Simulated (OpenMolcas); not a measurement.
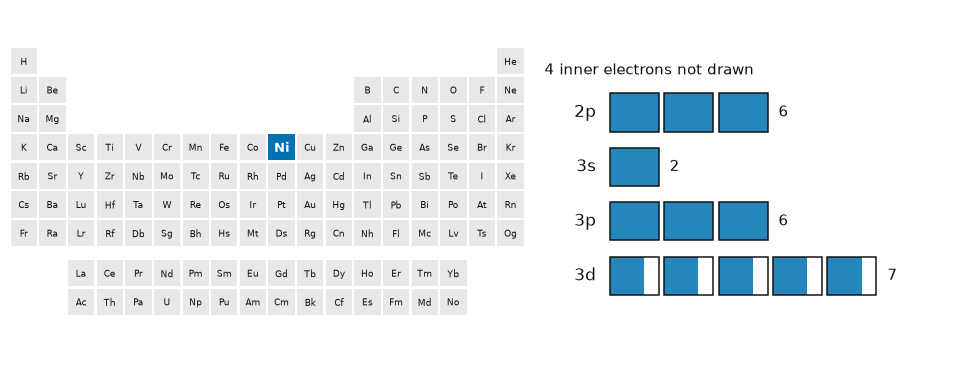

Fig. 1: Left, the place of nickel in the periodic table; right, the outer shells of the leading configuration of the lowest level: a box for each of the 2l + 1 orbitals, shaded by the share of the shell that is filled, with the electron count at the right.

Multiconfigurational calculation for Ni³⁺

- system: Ni³⁺, among 6 point charges of −1 e at 1.86 Å, trigonal antiprism (D3d), axial distortion 1.07, whose field is part of the energies.
- method: state-averaged CASSCF, active space 7 electrons in the shell 3d, basis ANO-RCC-VDZP, DKH2 scalar Hamiltonian, spin-orbit coupling by RASSI with atomic mean-field integrals (OpenMolcas)

Key numbers:

- outcome: converged
- energy of the lowest spin-free term: −1522.08109 hartree
- energy of the lowest spin-orbit level: −1522.08592 hartree
- largest spread among components of a term: 0.0 cm⁻¹
- hardware: 1 thread of Arm Neoverse V2, 24 GiB of memory available, shared host
- wall time: 8.7 s

Notes:

Without dynamic correlation the splittings between terms come out too large, often by 20 to 50 %. Caveats: point charges lack covalency, field too small at true ligand charges; small active space favours high spin, ground spin may be wrong.

Input:
```
&GATEWAY
Coord
1

Ni 0.0 0.0 0.0
Basis=ANO-RCC-VDZP
Group=XYZ
NoMove
AngMom=0.0 0.0 0.0
AMFI
XField
3 Angstrom 0
0.000000 1.587048 0.969989 -1.000000
1.374424 -0.793524 0.969989 -1.000000
1.374424 0.793524 -0.969989 -1.000000
&SEWARD
&RASSCF
FileOrb=start.orb
Symmetry=1
Spin=4
nActEl=7 0 0
Inactive=3 6
Ras2=5 0
CIRoot=10 10 1
SDav=10
CIMx=300
Iter=120 100
PrWF=0.3
OrbListing=Nothing
MaxOrb=0
>>> COPY $Project.JobIph JOB001
&RASSCF
FileOrb=start.orb
Symmetry=1
Spin=2
nActEl=7 0 0
Inactive=3 6
Ras2=5 0
CIRoot=40 40 1
SDav=40
CIMx=300
Iter=120 100
PrWF=0.3
OrbListing=Nothing
MaxOrb=0
>>> COPY $Project.JobIph JOB002
&RASSI
NrOfJobIphs=2 10 40
1 2 3 4 5 6 7 8 9 10
1 2 3 4 5 6 7 8 9 10 11 12 13 14 15 16 17 18 19 20 21 22 23 24 25 26 27
28 29 30 31 32 33 34 35 36 37 38 39 40
IphNames
JOB001
JOB002
EJob
SpinOrbit
DIPRint=1.0
SOCoupling=1000.0
Subsets=2
Property=9
'ANGMOM' 1 'ANGMOM' 2 'ANGMOM' 3 'MLTPL  1' 1 'MLTPL  1' 2 'MLTPL  1' 3
'AMFI' 1 'AMFI' 2 'AMFI' 3
SOProperty=3
'ANGMOM' 1 'ANGMOM' 2 'ANGMOM' 3
```

The file start.orb holds starting orbitals from an earlier step. A driver script formed the levels outside the program, from RASSI's spin-orbit matrix and the active-space energies, averaged over the components of each term or state.

Command:
```bash
OMP_NUM_THREADS=1 MOLCAS_MEM=1689 MOLCAS_PROJECT=a pymolcas a.inp > a.log  # once for each step of the input, in one work folder
```

Log (extracts):
```
--- SEWARD ---
Basis set label: NI.ANO-RCC...5S4P2D1F.

      Electronic valence basis set:
      ------------------
      Associated Effective Charge  28.000000 au
      Associated Actual Charge     28.000000 au
      Nuclear Model: Point charge

      Shell  nPrim  nBasis  Cartesian Spherical Contaminant
         s      21       5        X
         p      15       4        X
         d      10       2                 X
         f       6       1                 X
                  Relativistic Douglas-Kroll-Hess integrals:
                    - DKH order of Hamiltonian: 2
                    - DKH order of Properties : 0
                  Atomic mean-field integrals
--- RASSCF ---
Wave function specifications:
      -----------------------------

      Number of closed shell electrons          18
      Number of electrons in active shells       7
      Max number of holes in RAS1 space          0
      Max nr of electrons in RAS3 space          0
      Number of inactive orbitals                9
      Number of active orbitals                  5
      Number of secondary orbitals              20
      Spin quantum number                      1.5
      State symmetry                             1
Orbital specifications:
      -----------------------

      Symmetry species                           1   2
                                                ag  au
      Frozen orbitals                            0   0
      Inactive orbitals                          3   6
      Active orbitals                            5   0
      RAS1 orbitals                              0   0
      RAS2 orbitals                              5   0
      RAS3 orbitals                              0   0
      Secondary orbitals                         7  13
      Deleted orbitals                           0   0
      Number of basis functions                 15  19
      Number of CSFs                            10
      Number of root(s) required                10
      Iter CI   SX   CI       RASSCF       Energy    max ROT     max BLB   max BLB  Level Ln srch  Step   QN
          iter iter root      energy       change     param      element    value   shift minimum  type update
 Nr of preliminary CI iterations:   1
      Total energies have been shifted. Add                -1000.00 au
        1   1    6    0  -521.65225544    0.00E+00  -1.59E-01*   5  12 1  6.25E-01*  0.00   0.00    SX    NO
        2   1    6    0  -521.95974661   -3.07E-01* -8.12E-02    6  12 2  4.31E-01*  0.00   0.00    SX    NO
        3   1    6    0  -521.99973011   -4.00E-02* -6.40E-02    4  10 2 -2.33E-01*  0.00   0.00    SX    NO
        4   1    6    0  -522.02153284   -2.18E-02* -4.79E-02    6  12 2  1.85E-01*  0.00   0.00    SX    NO
        5   1    5    0  -522.03032689   -8.79E-03* -1.92E-02    4  10 2 -1.40E-01*  0.00   0.56    LS   YES
        6   1    5    0  -522.04527122   -1.49E-02* -2.23E-03    5  12 1  1.07E-02*  0.00   1.10    QN   YES
        7   1    4    0  -522.04539450   -1.23E-04* -5.53E-05    6  12 2  8.94E-04*  0.00   0.98    QN   YES
        8   1    3    0  -522.04539474   -2.46E-07*  8.10E-06    6  12 2  9.65E-05   0.00   1.11    QN   YES
        9   1    3    0  -522.04539475   -4.00E-09  -1.64E-06    6  10 1 -1.70E-06   0.00   1.01    QN   YES
      Convergence after  9 iterations
       10   1    3    0  -522.04539475   -6.14E-12  -1.64E-06    6  10 1  3.40E-07   0.00   1.01    QN   YES
      Natural orbitals and occupation numbers for root  1
      sym 1:   1.000000   1.999990   1.000010   1.999990   1.000010
      Natural orbitals and occupation numbers for root  2
      sym 1:   1.068188   1.931812   1.931812   1.068188   1.000000
      Natural orbitals and occupation numbers for root  3
      sym 1:   1.931812   1.068188   1.931812   1.068188   1.000000
::    RASSCF root number  1 Total energy:  -1522.08109409
::    RASSCF root number  2 Total energy:  -1522.08076644
::    RASSCF root number  3 Total energy:  -1522.08076644
::    RASSCF root number  4 Total energy:  -1522.07313274
::    RASSCF root number  5 Total energy:  -1522.07313274
::    RASSCF root number  6 Total energy:  -1522.07041416
::    RASSCF root number  7 Total energy:  -1522.06185394
::    RASSCF root number  8 Total energy:  -1521.98055035
::    RASSCF root number  9 Total energy:  -1521.98055035
::    RASSCF root number 10 Total energy:  -1521.97168620
--- RASSCF ---
Wave function specifications:
      -----------------------------

      Number of closed shell electrons          18
      Number of electrons in active shells       7
      Max number of holes in RAS1 space          0
      Max nr of electrons in RAS3 space          0
      Number of inactive orbitals                9
      Number of active orbitals                  5
      Number of secondary orbitals              20
      Spin quantum number                      0.5
      State symmetry                             1
Orbital specifications:
      -----------------------

      Symmetry species                           1   2
                                                ag  au
      Frozen orbitals                            0   0
      Inactive orbitals                          3   6
      Active orbitals                            5   0
      RAS1 orbitals                              0   0
      RAS2 orbitals                              5   0
      RAS3 orbitals                              0   0
      Secondary orbitals                         7  13
      Deleted orbitals                           0   0
      Number of basis functions                 15  19
      Number of CSFs                            40
      Number of root(s) required                40
      Iter CI   SX   CI       RASSCF       Energy    max ROT     max BLB   max BLB  Level Ln srch  Step   QN
          iter iter root      energy       change     param      element    value   shift minimum  type update
 Nr of preliminary CI iterations:   1
      Total energies have been shifted. Add                -1000.00 au
        1   1    5    0  -521.90595755    0.00E+00  -5.00E-03    7  14 1 -1.47E-02*  0.00   0.00    SX    NO
        2   1    5    0  -521.90618908   -2.32E-04* -2.92E-03    5  11 2 -1.67E-02*  0.00   0.00    SX    NO
        3   1    5    0  -521.90624740   -5.83E-05* -2.51E-03    5  11 2  1.11E-02*  0.00   0.00    SX    NO
        4   1    5    0  -521.90628242   -3.50E-05* -1.99E-03    5  11 2 -9.25E-03*  0.00   0.00    SX    NO
        5   1    5    0  -521.90630535   -2.29E-05* -8.83E-04    5  11 2  7.38E-03*  0.00   0.55    LS   YES
        6   1    3    0  -521.90634691   -4.16E-05* -6.08E-06    7  14 1 -2.86E-05   0.00   1.01    QN   YES
        7   1    3    0  -521.90634691   -1.39E-09  -2.98E-07    5  11 2 -3.30E-06   0.00   1.03    QN   YES
      Convergence after  7 iterations
        8   1    3    0  -521.90634691   -5.91E-12  -2.98E-07    5  11 2 -4.99E-07   0.00   1.03    QN   YES
      Natural orbitals and occupation numbers for root  1
      sym 1:   1.715102   1.217622   1.707972   1.633186   0.726118
      Natural orbitals and occupation numbers for root  2
      sym 1:   1.655411   0.727700   1.665794   1.736896   1.214199
      Natural orbitals and occupation numbers for root  3
      sym 1:   1.486367   1.612764   1.492669   1.160812   1.247388
::    RASSCF root number  1 Total energy:  -1521.98184121
::    RASSCF root number  2 Total energy:  -1521.98184121
::    RASSCF root number  3 Total energy:  -1521.97979666
::    RASSCF root number  4 Total energy:  -1521.97979666
::    RASSCF root number  5 Total energy:  -1521.97901154
::    RASSCF root number  6 Total energy:  -1521.97885526
::    RASSCF root number  7 Total energy:  -1521.97795567
::    RASSCF root number  8 Total energy:  -1521.97795567
::    RASSCF root number  9 Total energy:  -1521.97566408
::    RASSCF root number 10 Total energy:  -1521.95184162
::    RASSCF root number 11 Total energy:  -1521.95184161
::    RASSCF root number 12 Total energy:  -1521.95010863
::    RASSCF root number 13 Total energy:  -1521.95010863
::    RASSCF root number 14 Total energy:  -1521.94959444
::    RASSCF root number 15 Total energy:  -1521.94518385
::    RASSCF root number 16 Total energy:  -1521.94503058
::    RASSCF root number 17 Total energy:  -1521.94352361
::    RASSCF root number 18 Total energy:  -1521.94352361
::    RASSCF root number 19 Total energy:  -1521.94324448
::    RASSCF root number 20 Total energy:  -1521.94324448
::    RASSCF root number 21 Total energy:  -1521.93896852
::    RASSCF root number 22 Total energy:  -1521.93896852
::    RASSCF root number 23 Total energy:  -1521.93693568
::    RASSCF root number 24 Total energy:  -1521.93346322
::    RASSCF root number 25 Total energy:  -1521.93305562
::    RASSCF root number 26 Total energy:  -1521.93305562
::    RASSCF root number 27 Total energy:  -1521.93026996
::    RASSCF root number 28 Total energy:  -1521.93026996
::    RASSCF root number 29 Total energy:  -1521.85116180
::    RASSCF root number 30 Total energy:  -1521.85113619
--- RASSI ---
SPIN-FREE ENERGIES:
  (Shifted by EMIN (a.u.) =      -1522.0810940854)

 SF State       Relative EMIN(au)   Rel lowest level(eV)    D:o, cm**(-1)      L_eff

     1             0.0000000000        0.0000000000              0.0000         3.0
     2             0.0003276442        0.0089156523             71.9096         3.0
     3             0.0003276452        0.0089156802             71.9098         3.0
     4             0.0079613407        0.2166391159           1747.3123         3.0
     5             0.0079613429        0.2166391769           1747.3128         3.0
     6             0.0106799247        0.2906155553           2343.9725         3.0
     7             0.0192401450        0.5235510159           4222.7237         3.0
    11             0.0992528757        2.7008083374          21783.4883         4.0
    12             0.0992528774        2.7008083833          21783.4887         4.0
     8             0.1005437354        2.7359344199          22066.7993         1.0
     9             0.1005437354        2.7359344199          22066.7993         1.0
    13             0.1012974249        2.7564433559          22232.2150         4.0
    14             0.1012974249        2.7564433559          22232.2150         4.0
    15             0.1020825437        2.7778075259          22404.5286         4.0
    16             0.1022388210        2.7820600464          22438.8275         4.0
    17             0.1031384161        2.8065392784          22636.2659         4.0
    18             0.1031384168        2.8065392954          22636.2660         4.0
    19             0.1054300044        2.8688965720          23139.2114         4.0
    10             0.1094078834        2.9771401738          24012.2549         1.0
    20             0.1292524688        3.5171388523          28367.6379         4.8
    21             0.1292524707        3.5171389041          28367.6384         4.8
    22             0.1309854564        3.5642958469          28747.9848         3.7
    23             0.1309854584        3.5642959007          28747.9852         3.7
    24             0.1314996459        3.5782876567          28860.8363         2.7
    25             0.1359102365        3.6983059393          29828.8490         4.7
    26             0.1360635029        3.7024765323          29862.4871         4.7
    27             0.1375704764        3.7434833700          30193.2296         4.4
    28             0.1375704777        3.7434834034          30193.2299         4.4
    29             0.1378496100        3.7510789807          30254.4923         4.6
    30             0.1378496100        3.7510789807          30254.4923         4.6
    31             0.1421255697        3.8674337732          31192.9570         4.3
    32             0.1421255697        3.8674337732          31192.9570         4.3
    33             0.1441584024        3.9227499684          31639.1122         4.5
    34             0.1476308703        4.0172406326          32401.2308         2.6
    35             0.1480384606        4.0283317315          32490.6866         2.2
    36             0.1480384606        4.0283317315          32490.6866         2.2
    37             0.1508241238        4.1041334874          33102.0690         2.4
    38             0.1508241247        4.1041335135          33102.0692         2.4
    39             0.2299322816        6.2567761240          50464.3027         3.0
    40             0.2299578942        6.2574730782          50469.9240         3.0
Eigenvalues of complex Hamiltonian:
   -----------------------------------
  (Shifted by EMIN (a.u.) =      -1522.0810940854)

 SO State       Relative EMIN(au)   Rel lowest level(eV)    D:o, cm**(-1)     J-value

     1            -0.0048304367        0.0000000000              0.0000         3.8
     2            -0.0048304367        0.0000000000              0.0000         3.8
     3            -0.0033789850        0.0394960114            318.5568         3.7
     4            -0.0033789850        0.0394960114            318.5568         3.7
     5            -0.0027808106        0.0557731663            449.8409         3.3
     6            -0.0027808106        0.0557731663            449.8409         3.3
     7            -0.0005180551        0.1173458806            946.4584         3.4
     8            -0.0005180551        0.1173458806            946.4584         3.4
     9             0.0003724091        0.1415766446           1141.8926         2.8
    10             0.0003724091        0.1415766446           1141.8926         2.8
    11             0.0022686673        0.1931764590           1558.0732         2.5
    12             0.0022686673        0.1931764590           1558.0732         2.5
    13             0.0076590292        0.3398556782           2741.1209         3.0
    14             0.0076590292        0.3398556782           2741.1209         3.0
    15             0.0080221100        0.3497356120           2820.8079         3.0
    16             0.0080221100        0.3497356120           2820.8079         3.0
    17             0.0084632481        0.3617395898           2917.6266         2.7
    18             0.0084632481        0.3617395898           2917.6266         2.7
    19             0.0101728778        0.4082609841           3292.8469         2.3
    20             0.0101728778        0.4082609841           3292.8469         2.3
    21             0.0107752044        0.4246511257           3425.0423         1.8
    22             0.0107752044        0.4246511257           3425.0423         1.8
    23             0.0115411936        0.4454947550           3593.1575         1.7
    24             0.0115411936        0.4454947550           3593.1575         1.7
    25             0.0206224605        0.6926086168           5586.2652         2.1
    26             0.0206224605        0.6926086168           5586.2652         2.1
    27             0.0212125077        0.7086646172           5715.7656         1.9
    28             0.0212125077        0.7086646172           5715.7656         1.9
    29             0.0964839240        2.7569042007          22235.9320         2.6
    30             0.0964839240        2.7569042007          22235.9320         2.6
    31             0.0976704302        2.7891906780          22496.3400         3.8
    32             0.0976704302        2.7891906780          22496.3400         3.8
    33             0.0985655899        2.8135492151          22692.8048         1.4
    34             0.0985655899        2.8135492151          22692.8048         1.4
    35             0.0990913482        2.8278558281          22808.1954         1.9
    36             0.0990913482        2.8278558281          22808.1954         1.9
    37             0.0992044749        2.8309341617          22833.0239         3.5
    38             0.0992044749        2.8309341617          22833.0239         3.5
    39             0.0998861899        2.8494845717          22982.6430         3.5
    40             0.0998861899        2.8494845717          22982.6430         3.5
    41             0.0999255062        2.8505544219          22991.2719         1.8
Weights of the five most important spin-orbit-free states for each spin-orbit state.

 SO State  Total energy (au)           Spin-free states, spin, and weights
 -------------------------------------------------------------------------------------------------------
    1        -0.004830       1 1.5  0.3945    2 1.5  0.2880    3 1.5  0.2880    4 1.5  0.0115    5 1.5  0.0115
    2        -0.004830       1 1.5  0.3945    2 1.5  0.2880    3 1.5  0.2880    4 1.5  0.0115    5 1.5  0.0115
    3        -0.003379       1 1.5  0.5161    2 1.5  0.1861    3 1.5  0.1861    4 1.5  0.0444    5 1.5  0.0444
    4        -0.003379       1 1.5  0.5161    2 1.5  0.1861    3 1.5  0.1861    4 1.5  0.0444    5 1.5  0.0444
    5        -0.002781       3 1.5  0.4262    2 1.5  0.4262    5 1.5  0.0549    4 1.5  0.0549    6 1.5  0.0311
    6        -0.002781       3 1.5  0.4262    2 1.5  0.4262    5 1.5  0.0549    4 1.5  0.0549    6 1.5  0.0311
    7        -0.000518       3 1.5  0.2948    2 1.5  0.2948    1 1.5  0.1552    4 1.5  0.1221    5 1.5  0.1221
    8        -0.000518       3 1.5  0.2948    2 1.5  0.2948    1 1.5  0.1552    4 1.5  0.1221    5 1.5  0.1221
    9         0.000372       1 1.5  0.3546    3 1.5  0.2176    2 1.5  0.2176    6 1.5  0.1114    5 1.5  0.0437
   10         0.000372       1 1.5  0.3546    3 1.5  0.2176    2 1.5  0.2176    6 1.5  0.1114    5 1.5  0.0437
   11         0.002269       1 1.5  0.3356    3 1.5  0.2956    2 1.5  0.2956    4 1.5  0.0305    5 1.5  0.0305
   12         0.002269       1 1.5  0.3356    3 1.5  0.2956    2 1.5  0.2956    4 1.5  0.0305    5 1.5  0.0305
```

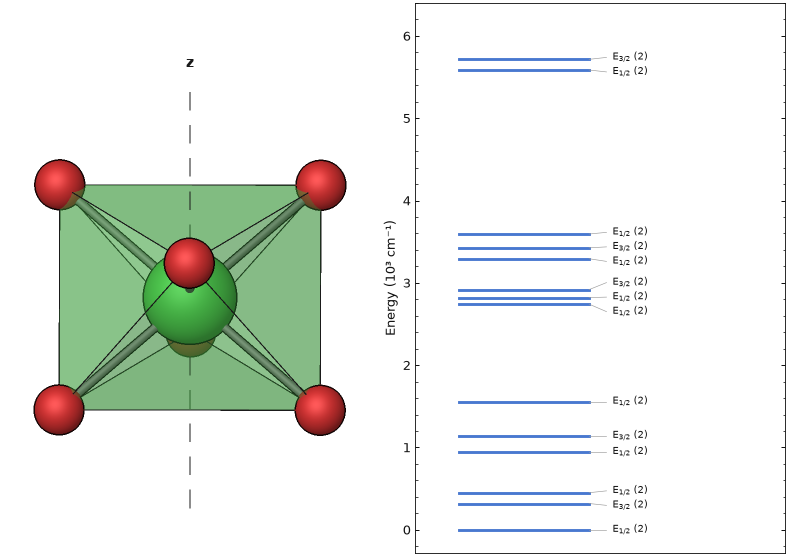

Fig. 2: Ni³⁺ (3d⁷) among 6 point charges of −1 e at 1.86 Å, arranged as: trigonal antiprism (D3d), axial distortion 1.07, with its levels. Labels give the representation in O, Td, D4 or D3 as the site allows (double group for half-integer spin) where it could be assigned and, in brackets, the degeneracy; spin-free states, where drawn, share the zero of the spin-orbit levels. The ground level is E₁/₂, a Kramers doublet, 100 % from states of spin multiplicity 4. Its principal g values are 3.19, 5.62 and 5.62, easy-plane. The next level lies at 319 cm⁻¹ (E₃/₂).
